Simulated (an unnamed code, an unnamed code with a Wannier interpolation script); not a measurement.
# G0W0 band structure of ThSeO (P4/nmm)

Aim: the G0W0 bands of ThSeO (P4/nmm) along the symmetry lines, with the gap off the mesh.

Method: LDA, Wannier functions and G0W0, plane waves, PAW, in the unnamed code.

## Step 1: The structure

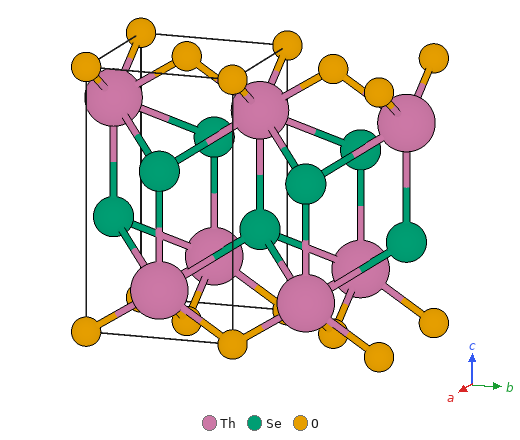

The starting structure, seen slightly off an axis (thorium pink, selenium teal, oxygen orange). 1×2×1 cells are drawn. Some periodic images of atoms are drawn too.

The cell and positions come from the Crystallography Open Database and are kept as given unless a step says otherwise. Spin-orbit coupling is left out unless a step names it. The default PAW set here is soft_2. Its files were made with PBE.

## Step 2: LDA bands

Levels along a band path, at the cheap level, show where the edges lie and whether the meshes to come will hold them.

This step: DFT, LDA, plane waves, PAW.

The input, input.yaml:

```yaml
crystal:
  lattice:
    - [4.038, 0.0, 0.0]
    - [0.0, 4.038, 0.0]
    - [0.0, 0.0, 7.03]
  atoms:
    - { symbol: Th, position: [0.0, 0.5, 0.18] }
    - { symbol: Th, position: [0.5, 0.0, 0.82] }
    - { symbol: Se, position: [0.0, 0.5, 0.63] }
    - { symbol: Se, position: [0.5, 0.0, 0.37] }
    - { symbol: O, position: [0.0, 0.0, 0.0] }
    - { symbol: O, position: [0.5, 0.5, 0.0] }
kpoints:
  mp_grid: { grid: [4, 4, 2] }
  band_path:
    path:
      - [[0.0, 0.0, 0.0], [0.0, 0.5, 0.0], [0.5, 0.5, 0.0], [0.0, 0.0, 0.0], [0.0, 0.0, 0.5], [0.0, 0.5, 0.5], [0.5, 0.5, 0.5], [0.0, 0.0, 0.5]]
      - [[0.0, 0.5, 0.0], [0.0, 0.5, 0.5]]
      - [[0.5, 0.5, 0.0], [0.5, 0.5, 0.5]]
    npoints: 10
hamiltonian:
  xc: lda
scf:
  occupations: { method: fermi_dirac, width: 0.02 }
  n_extra_bands: 60
output:
  eigenvalues: true
  fatbands: true
  write_density: true
  write_potential: true
  elf: true
  volumetric_format: npy
```

Launch:

```
dft run input.yaml --threads 16 --pin off --max-ram 27648MiB --backend cpu --events-out ev --progress --plain --runs-dir out
```

Numbers of over 12 decimals in the logs are rounded to 6 here.

Log:

```text
Th: projections on atomic orbitals take those of the free atom [Xe 4f14 5d10] 5f0 6s2 6p6 6d2 7s2, of charge +0.00 (hamiltonian.pseudopotentials.projection_atoms); the dataset's partial waves leave at most 9.8e-5 of an orbital's norm unspanned inside its sphere
scf.n_extra_bands = 60 over 34 filled bands (N_el = 68.0): the run solves 94 bands
Engine: dft, aarch64-unknown-linux-gnu
Pseudopotentials: kind: paw
Pseudopotential: Th, paw, valence charge 12, recommended cutoff 420 eV (normal), Th.paw
Pseudopotential: Se, paw, valence charge 16, recommended cutoff 420 eV (normal), Se.paw
Pseudopotential: O, paw, valence charge 6, recommended cutoff 420 eV (normal), O.paw
Functional definition: SPW92
  exchange = slater_x
  correlation = pw_c
Crystal: 6 atoms, lattice volume = 114.627 Å³
Basis set: ecut = 420 eV, 2255 PW (Γ)
Bands: 94, of which v1, the nominal top of the filled ones, is band 34 counted from 1 (33 counted from 0)
Symmetry: 16 space group operations
Space group: P4/nmm (ITA 129), of the structure as read, at distance tolerance 4.9e-5 Å
k-points: 12 of 32
Non-local potential: Th, projectors of the file, l = 0: 3, l = 1: 2, l = 2: 2, l = 3: 3
Non-local potential: Se, projectors of the file, l = 0: 2, l = 1: 2, l = 2: 3, l = 3: 1
Non-local potential: O, projectors of the file, l = 0: 2, l = 1: 2, l = 2: 1
PAW form: soft (Blöchl's): semilocal exchange-correlation on the pseudo side does not see the compensation charge
PAW frozen core: Th, regenerated for the run's functional, and the local potential with it (the file was generated under x = pbe(κ = 0.804, μ = 0.219515), c = pbe(β = 0.066725))
PAW frozen core: Se, regenerated for the run's functional, and the local potential with it (the file was generated under x = pbe(κ = 0.804, μ = 0.219515), c = pbe(β = 0.066725))
PAW frozen core: O, regenerated for the run's functional, and the local potential with it (the file was generated under x = pbe(κ = 0.804, μ = 0.219515), c = pbe(β = 0.066725))
PAW one-centre angular grid: Th, 590 points (default); XC on 64 Gauss nodes
PAW one-centre angular grid: Se, 590 points (default); XC on 64 Gauss nodes
PAW one-centre angular grid: O, 110 points (default); XC on 64 Gauss nodes
Initial density: superposition of atomic densities (neutral atoms: chi_scale 0, normalization atom), corrected by the library's trained network
Initial wavefunctions: pseudopotential atomic-orbital guess
Functional: x = slater, c = lda
SCF iter   1: F=—  HF=-37634.692053 eV  |F-HF|=—  |Δ(HF+E_count)|=         —  Δρ=1.11e-2  dr2=1.16e-1  ethr=1.77e-3  ⟨swp⟩=5.5  Hψ=4949  notcnv=0  defer=345
preconditioner: auto → Resta (q_TF=auto, 2.501 Å⁻¹)  ε∞=2.1  [insulator: Δε(μ)=0.645 eV  Ē_g=21.810 eV  σ=0.020 eV  W_gap=1.00  n_scr=36 (ndim 8)  ℏωp=23.0 eV  f_vac=0.000  D(μ)=0.00/eV (n_scr^D=0)  ε∞_Penn≈2.1]
SCF iter   2: F=—  HF=-37634.674327 eV  |F-HF|=—  |Δ(HF+E_count)|=   1.77e-2  Δρ=4.77e-3  dr2=2.56e-2  ethr=1.70e-4  ⟨swp⟩=1.8  Hψ=1343  notcnv=0  defer=591
SCF iter   3: F=—  HF=-37634.670417 eV  |F-HF|=—  |Δ(HF+E_count)|=   3.91e-3  Δρ=9.10e-4  dr2=1.20e-3  ethr=3.76e-5  ⟨swp⟩=2.0  Hψ=714  notcnv=0  defer=639
SCF iter   4: F=—  HF=-37634.670132 eV  |F-HF|=—  |Δ(HF+E_count)|=   2.85e-4  Δρ=1.68e-4  dr2=6.44e-5  ethr=1.77e-6  ⟨swp⟩=2.5  Hψ=786  notcnv=0  defer=639
SCF iter   5: F=—  HF=-37634.670111 eV  |F-HF|=—  |Δ(HF+E_count)|=   2.11e-5  Δρ=5.26e-5  dr2=3.44e-6  ethr=9.48e-8  ⟨swp⟩=2.0  Hψ=897  notcnv=0  defer=639
SCF iter   6: F=—  HF=-37634.670110 eV  |F-HF|=—  |Δ(HF+E_count)|=   1.58e-6  Δρ=1.74e-5  dr2=2.15e-7  ethr=5.05e-9  ⟨swp⟩=2.0  Hψ=897  notcnv=0  defer=639
SCF iter   7: F=-37634.670110 eV  HF=-37634.670110 eV  |F-HF|=9.46e-11  |Δ(HF+E_count)|=   1.02e-8  Δρ=2.39e-6  dr2=4.02e-9  ethr=1.47e-10  ⟨swp⟩=10.9  Hψ=7189  notcnv=0
SCF 1 converged in 7 iterations: F = -37634.670110 eV  dr2 = 4.02e-9
[...]
NSCF: frozen V_eff on 93 k-points
SCF converged after 7 iterations
Free energy (F): -37634.670110 eV
Harris-Foulkes:  -37634.670110 eV  (|F-HF|=9.46e-11)
Internal energy: -37634.670110 eV  (E = F + TS)
E sigma→0 (E₀):  -37634.670110 eV
Fermi energy:    13.565757 eV
--- Per-component energies (eV) ---
  E_band       = -610.222398
  E_kinetic    = 1045.574180
  E_local      = -5746.546972  (includes V_loc(G=0)·N_el)
  E_nonlocal   = -757.209811
  E_hartree    = 2669.497381
  E_xc         = -1130.031823
  E_vxc        = -747.834346  (∫ρ·V_xc dr)
  E_paw        = -27327.536873  (= ΣΔE_a)
  E_vpaw       = 256.795364  (= ΣTr[D̂ρ^β])
  E_aug_tail   = 0.003750  (compensation charges beyond the density's cutoff)
  E_ewald      = -6393.530268
  E_core_change = 5.110326  (= ΣΔE_core)
  E_smearing   = -0.000000  (= −TS)
  E_closure    = -0.000000  (closes the sum)
  Σ components = -37634.670110   (vs F -37634.670110, Δ=0.00e0)
--- Band table (eV; the first three rows and the last of 12) ---
  k-point 0: bands = [... 30 lower, 11.0883, 12.5957, 13.2297, 13.2297, 13.8879, 14.9662, 15.0928, 15.6413, ... 56 higher]
  k-point 1: bands = [... 30 lower, 11.4059, 11.4130, 12.8042, 12.8042, 14.3956, 14.4833, 15.0959, 15.8041, ... 56 higher]
  k-point 2: bands = [... 30 lower, 10.9930, 11.6870, 12.3777, 12.3931, 14.7608, 15.3202, 15.4240, 15.4634, ... 56 higher]
  k-point 11: bands = [... 30 lower, 11.3677, 11.3677, 11.8676, 11.8676, 15.3772, 15.3772, 15.6162, 15.6162, ... 56 higher]
```

Elapsed: 8.4 s, on 16 threads of Arm Neoverse N1, shared host; peak memory 1.4 GiB; 2 min of CPU time.

In the SCF lines HF is the Harris–Foulkes energy and dr2 the Hartree energy of the density residual, in eV; the loop may stop once dr2 is under the threshold and the program's other checks hold. Hψ counts applications of the Hamiltonian.

Numbers from this step:

- filled bands: 34
- gap: 0.6582 eV
- valence top at: Γ
- conduction bottom at: Γ
- least direct gap: 0.6582 eV

The gap is direct, at Γ.

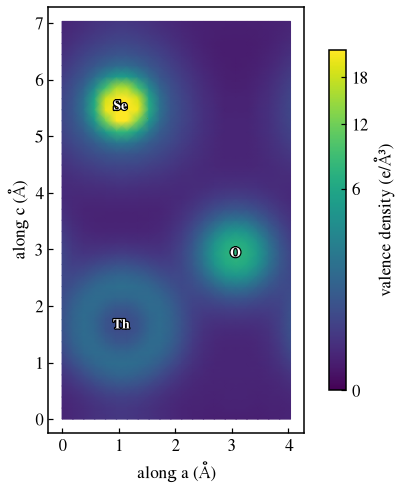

Valence density in the ac plane at fractional y = 0.000, with atoms of Th and Se and O within 0.2 Å of it. It is the smooth field of the valence electrons, not physical close to the nuclei. The map starts off the cell's origin, so that atoms lie inside it. The colour scale is stretched toward low values.

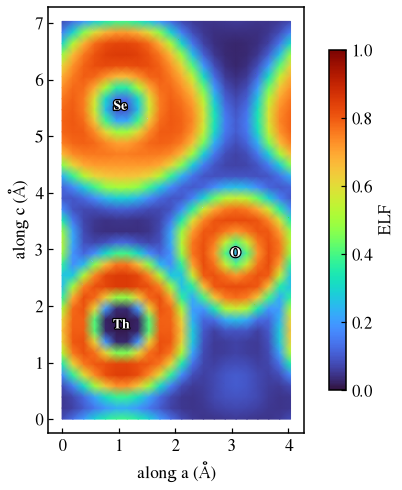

ELF in the ac plane at fractional y = 0.000, with atoms of Th and Se and O within 0.2 Å of it. It is the smooth field of the valence electrons, not physical close to the nuclei. The map starts off the cell's origin, so that atoms lie inside it.

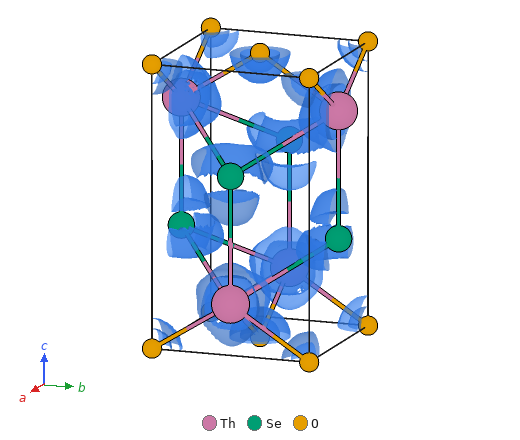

Surface of ELF = 0.79.

## Step 3: Wannier functions (O:2p Se:4p Th:6d Th:5f) on 8×8×4

Localised functions give a small Hamiltonian that interpolates between mesh points at no cost.

This step: maximally localised Wannier functions, LDA, plane waves, PAW.

input.yaml, the sections that differ from step 2:

```yaml
kpoints:
  mp_grid: { grid: [4, 4, 2] }
scf:
  occupations: { method: fixed }
  n_extra_bands: 60
output:
  wannier:
    kmesh: [8, 8, 4]
    projections:
      - { species: O, l: p, shell: 2 }
      - { species: Se, l: p, shell: 4 }
      - { species: Th, l: d, shell: 6 }
      - { species: Th, l: f, shell: 5 }
    minimise: true
    write_hr: true
    seedname: w
    conv_tol: 1.0e-07
    max_iter: 4000
    disentanglement:
      window: [6.71, 22.1]
      frozen_window: [6.71, 17.89]
      conv_tol: 1.0e-08
# crystal, hamiltonian: as in step 2
```

Log:

```text
[...]
Crystal: 6 atoms, lattice volume = 114.627 Å³
Basis set: ecut = 420 eV, 2255 PW (Γ)
Bands: 94, of which v1, the nominal top of the filled ones, is band 34 counted from 1 (33 counted from 0)
Symmetry: 16 space group operations
[...]
k-points: 12 of 32
[...]
SCF iter   1: F=—  HF=-37634.692313 eV  |F-HF|=—  |Δ(HF+E_count)|=         —  Δρ=1.10e-2  dr2=1.15e-1  ethr=1.77e-3  ⟨swp⟩=4.0  Hψ=3704  notcnv=0  defer=665
[...]
SCF iter   7: F=-37634.670110 eV  HF=-37634.670110 eV  |F-HF|=1.22e-8  |Δ(HF+E_count)|=   7.11e-8  Δρ=8.92e-6  dr2=5.73e-8  ethr=1.47e-10  ⟨swp⟩=13.2  Hψ=8870  notcnv=0
SCF 1 converged in 7 iterations: F = -37634.670110 eV  dr2 = 5.73e-8
[...]
NSCF: frozen V_eff on 49 k-points
the Wannier pass solved 49 of the 256 points of its mesh, and has the states at the others by symmetry: states obtained by the crystal's operations at points that were solved too leave a residual of 6.22e-13 eV (read by the count's bands and the next), within 6.67e-6 eV
SCF converged after 7 iterations
Free energy (F): -37634.670110 eV
[...]
Internal energy: -37634.670110 eV  (E = F + TS)
E sigma→0 (E₀):  -37634.670110 eV
Fermi energy:    13.229748 eV
[...]
--- Band table (eV; the first three rows and the last of 12) ---
  k-point 0: bands = [... 30 lower, 11.0884, 12.5958, 13.2297, 13.2297, 13.8880, 14.9662, 15.0929, 15.6413, ... 56 higher]
  k-point 1: bands = [... 30 lower, 11.4060, 11.4130, 12.8042, 12.8042, 14.3956, 14.4834, 15.0959, 15.8041, ... 56 higher]
  k-point 2: bands = [... 30 lower, 10.9930, 11.6870, 12.3778, 12.3931, 14.7608, 15.3202, 15.4241, 15.4634, ... 56 higher]
  k-point 11: bands = [... 30 lower, 11.3678, 11.3678, 11.8676, 11.8676, 15.3772, 15.3772, 15.6163, 15.6163, ... 56 higher]
Wannier search: line search 1 of at most 4000: gauge-dependent spread (as the search counts it) 12.0537968 Å², largest recent change 2.0e0 Å² and fall left 1.3e-2 Å² against conv_tol 1.0e-7 Å², 0 stops escaped
WARN: <dir> 3290 periodic images of 3234 elements of H(R) lie 4.88e-4 to 1.95e-3 Å beyond their element's nearest image, near the 9.77e-4 Å window within which an element is shared among its images; whether they share it moves the interpolated H(k) by 6.0e-3 eV (Frobenius norm, root mean square over the Brillouin zone); at the model's own mesh points H(k) does not change
```

Wall time 27 s (16 threads); peak memory 1.6 GiB; 4.1 min of CPU time.

w.win, one line in 2:

```text
! dft wannier90 interface
! states of the run's bands (counted from 1): 1-62
num_wann  = 36
conv_tol = 1e-7
dis_win_min = 6.71
dis_froz_min = 6.71
dis_num_iter = 10000
guiding_centres = true

Ang
                      0.0                    4.038                      0.0
end unit_cell_cart
begin atoms_frac
Th                       0.5                      0.0                     0.82
Se                       0.5                      0.0                     0.37
O                        0.5                      0.5                      0.0
```

Numbers from this step:

* gauge-invariant spread: 58.28 Å²
* diagonal spread: 0.07161 Å²
* off-diagonal spread: 7.967 Å²
* total spread: 66.31 Å²
* least projectability: 0.4531
* localisation steps: 63
* disentanglement steps: 67
* r.m.s. interpolation error: 0.001307 eV
* r.m.s. error near the gap: 0.001399 eV

Near the gap the model misses directly solved bands by 1.4 meV r.m.s. and by 25 meV at most in the window tested. This tests the starting bands, not the corrections carried with them.

Wannier functions, by row:

```csv
function,x (Å),y (Å),z (Å),spread (Å²),nearest atom,distance (Å)
1,0.056,0,-0.035,1.157,O5,0.066
2,-0.056,0,-0.035,1.157,O5,0.066
3,0,0,0.07,1.18,O5,0.07
4,2.019,2.075,-0.035,1.157,O6,0.066
5,2.019,2.019,0.07,1.18,O6,0.07
6,2.019,1.963,-0.035,1.157,O6,0.066
7,0,2.019,4.454,2.361,Se3,0.025
8,0,2.019,4.422,2.295,Se3,0.007
9,0,2.019,4.422,2.295,Se3,0.007
10,2.019,0,2.576,2.361,Se4,0.025
11,2.019,0,2.608,2.295,Se4,0.007
12,2.019,0,2.608,2.295,Se4,0.007
13,0,2.017,0.779,1.931,Th1,0.487
14,-0.001,2.017,1.862,2.421,Th1,0.597
15,0,2.027,1.862,2.421,Th1,0.597
16,-0.01,1.538,1.365,1.937,Th1,0.491
17,-0.464,2.144,1.361,1.913,Th1,0.49
18,2.018,0.001,6.251,1.93,Th2,0.487
19,2.027,0.001,5.168,2.421,Th2,0.597
20,2.017,-0.003,5.168,2.421,Th2,0.597
21,1.539,-0.032,5.665,1.936,Th2,0.491
22,2.163,-0.459,5.67,1.905,Th2,0.49
23,-0.381,1.72,1.358,1.845,Th1,0.493
24,0.001,2.014,1.019,1.362,Th1,0.247
25,0.226,2.446,1.357,1.871,Th1,0.491
26,0,2.017,1.092,1.373,Th1,0.174
27,-0.21,2.453,1.358,1.877,Th1,0.491
28,0.371,1.707,1.359,1.843,Th1,0.493
29,0.469,2.126,1.362,1.919,Th1,0.49
30,1.735,-0.392,5.672,1.849,Th2,0.493
31,2.461,-0.192,5.672,1.885,Th2,0.49
32,2.437,0.243,5.673,1.864,Th2,0.492
33,1.693,0.359,5.671,1.841,Th2,0.494
34,2.017,0.001,5.938,1.373,Th2,0.174
35,2.105,0.473,5.667,1.925,Th2,0.491
36,2.015,0.002,6.011,1.362,Th2,0.247
```

Frozen up to 4.66 eV; above it the model need not follow the bands. The electronic bands at the labelled points (eV, zero at the valence-band top):

| point | band 31 | band 32 | band 33 | band 34 | band 35 | band 36 | band 37 | band 38 |
| --- | --- | --- | --- | --- | --- | --- | --- | --- |
| Γ | -2.14 | -0.63 | 0.00 | 0.00 | 0.66 | 1.74 | 1.86 | 2.41 |
| X | -1.92 | -1.92 | -1.41 | -1.41 | 1.84 | 1.84 | 2.58 | 2.58 |
| M | -2.35 | -2.35 | -1.40 | -1.40 | 1.97 | 1.97 | 2.38 | 2.38 |
| Γ | -2.14 | -0.63 | 0.00 | 0.00 | 0.66 | 1.74 | 1.86 | 2.41 |
| Z | -1.82 | -1.82 | -0.43 | -0.43 | 1.17 | 1.25 | 1.87 | 2.57 |
| R | -1.78 | -1.78 | -1.30 | -1.30 | 2.04 | 2.04 | 2.51 | 2.51 |
| A | -1.86 | -1.86 | -1.36 | -1.36 | 2.15 | 2.15 | 2.39 | 2.39 |
| Z | -1.82 | -1.82 | -0.43 | -0.43 | 1.17 | 1.25 | 1.87 | 2.57 |
| jump to X | -1.92 | -1.92 | -1.41 | -1.41 | 1.84 | 1.84 | 2.58 | 2.58 |
| R | -1.78 | -1.78 | -1.30 | -1.30 | 2.04 | 2.04 | 2.51 | 2.51 |
| jump to M | -2.35 | -2.35 | -1.40 | -1.40 | 1.97 | 1.97 | 2.38 | 2.38 |
| A | -1.86 | -1.86 | -1.36 | -1.36 | 2.15 | 2.15 | 2.39 | 2.39 |

The same for Kohn-Sham, solved directly:

| point | band 31 | band 32 | band 33 | band 34 | band 35 | band 36 | band 37 | band 38 |
| --- | --- | --- | --- | --- | --- | --- | --- | --- |
| Γ | -2.14 | -0.63 | 0.00 | 0.00 | 0.66 | 1.74 | 1.86 | 2.41 |
| X | -1.92 | -1.92 | -1.41 | -1.41 | 1.84 | 1.84 | 2.58 | 2.58 |
| M | -2.35 | -2.35 | -1.40 | -1.40 | 1.97 | 1.97 | 2.38 | 2.38 |
| Γ | -2.14 | -0.63 | 0.00 | 0.00 | 0.66 | 1.74 | 1.86 | 2.41 |
| Z | -1.82 | -1.82 | -0.43 | -0.43 | 1.17 | 1.25 | 1.87 | 2.57 |
| R | -1.78 | -1.78 | -1.30 | -1.30 | 2.04 | 2.04 | 2.51 | 2.51 |
| A | -1.86 | -1.86 | -1.36 | -1.36 | 2.15 | 2.15 | 2.39 | 2.39 |
| Z | -1.82 | -1.82 | -0.43 | -0.43 | 1.17 | 1.25 | 1.87 | 2.57 |
| X | -1.92 | -1.92 | -1.41 | -1.41 | 1.84 | 1.84 | 2.58 | 2.58 |
| R | -1.78 | -1.78 | -1.30 | -1.30 | 2.04 | 2.04 | 2.51 | 2.51 |
| M | -2.35 | -2.35 | -1.40 | -1.40 | 1.97 | 1.97 | 2.38 | 2.38 |
| A | -1.86 | -1.86 | -1.36 | -1.36 | 2.15 | 2.15 | 2.39 | 2.39 |

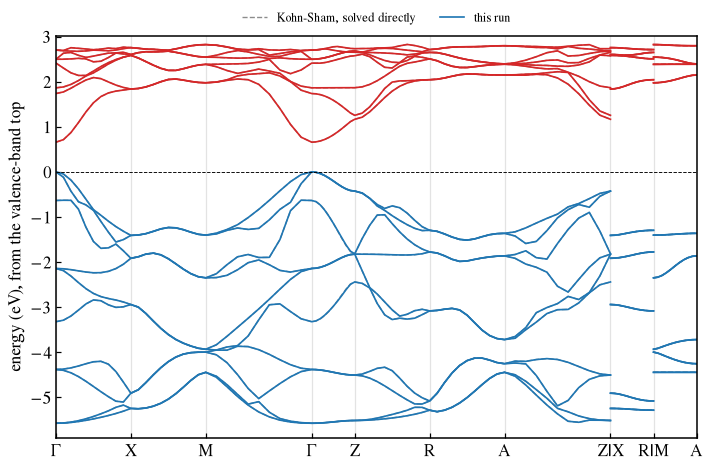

Electronic bands along the path; lines of filled and empty bands in two colours; dashed: Kohn-Sham, solved directly.

[end of part 1 of 3]

[Paths, hosts, dates, memory and timing lines, banners, echoed tables and standing remarks are left out of the program output.]

[Logs are printed without paths, hosts, clocks, repeated set-up lines and the standing remarks that a program may print on its own settings, such as how far it seeks lower states.]

[Runs of the session that timed out or met a known fault of the program may be left out.]

[Hosts, paths, dates, database ids (printed as entryN), source tags and the programs' standing remarks are cut or masked in the printed files.]
